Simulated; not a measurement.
# The crystal structure of CsI

CsI, cubic, space group Pm3̄m (No. 221), a = 4.668 Å. The picture shows the structure after relaxing cell and atoms with PBE.

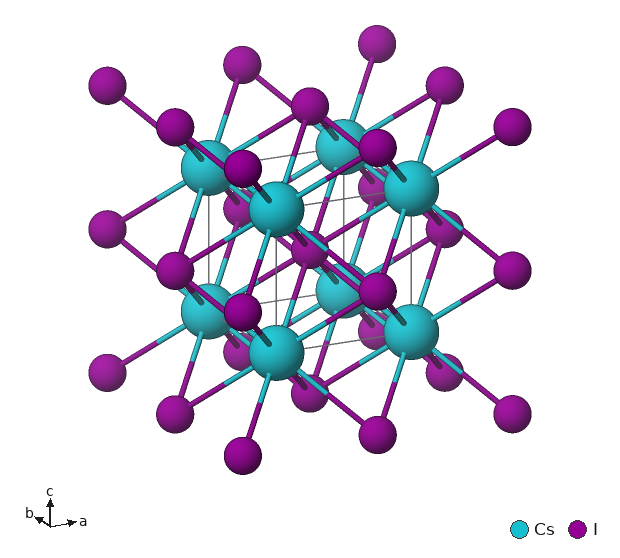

The frame is the conventional cell. Atoms beyond the cell are drawn where they complete the neighbours of those inside.

Each Cs has eight I neighbours, 4.04 Å away, at the corners of a regular cube. The CsI₈ cubes share faces, edges and corners with one another. Each I is bound to eight Cs. The bonds link all atoms into one three-dimensional net.

With 1 formula unit in a cell of 101.7 Å³ the density is 4.24 g/cm³.

Cost of the run (cell relaxation, PBE, CsI, 2 atoms, k-mesh 4×4×4, cutoff 420 eV): 1.8 s of wall time on 4 threads of Arm Neoverse V2, shared host.
